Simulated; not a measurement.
# Unfolded bands of LaAl₂Ge₂ with displaced atoms

LaAl₂Ge₂ (space group P3̄m1) with its atoms displaced at random by 0.06 Å (root mean square). Each dot is a state of the changed cell, its area the share of a small-cell state at that wave vector; grey lines are the bands of the unchanged cell, joined by number, so that crossings can look like narrow gaps. Taken from an LDA+U calculation by the program (a plane-wave cutoff of 420 eV and 4 × 4 × 4 k-points). Zero is the Fermi level.

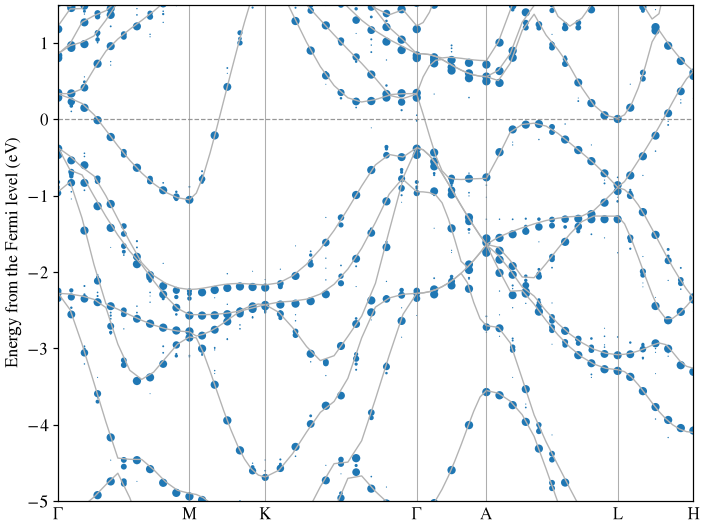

Of the filled weight down to −5.0 eV, 70 % lies in levels that hold at least 0.8 of a state, those at one energy counted together, and 17 % in fragments under 0.5. So the bands are blurred but not washed out by the displacements. A real crystal averages over many such arrangements, which smooths the split levels into broad bands. Spin–orbit coupling is left out.

Run times and hardware (LDA+U, LaAl2Ge2, cutoff 420 eV), all on 2 threads of Arm Neoverse V2, shared host:

| run | atoms | k-mesh | dense mesh | wall time |
| --- | --- | --- | --- | --- |
| SCF, states at listed k-points and DOS | 20 | 4×4×4 | – | 6.5 min |
| SCF, bands and DOS | 5 | 12×12×6 | 18×18×8 | 36 s |
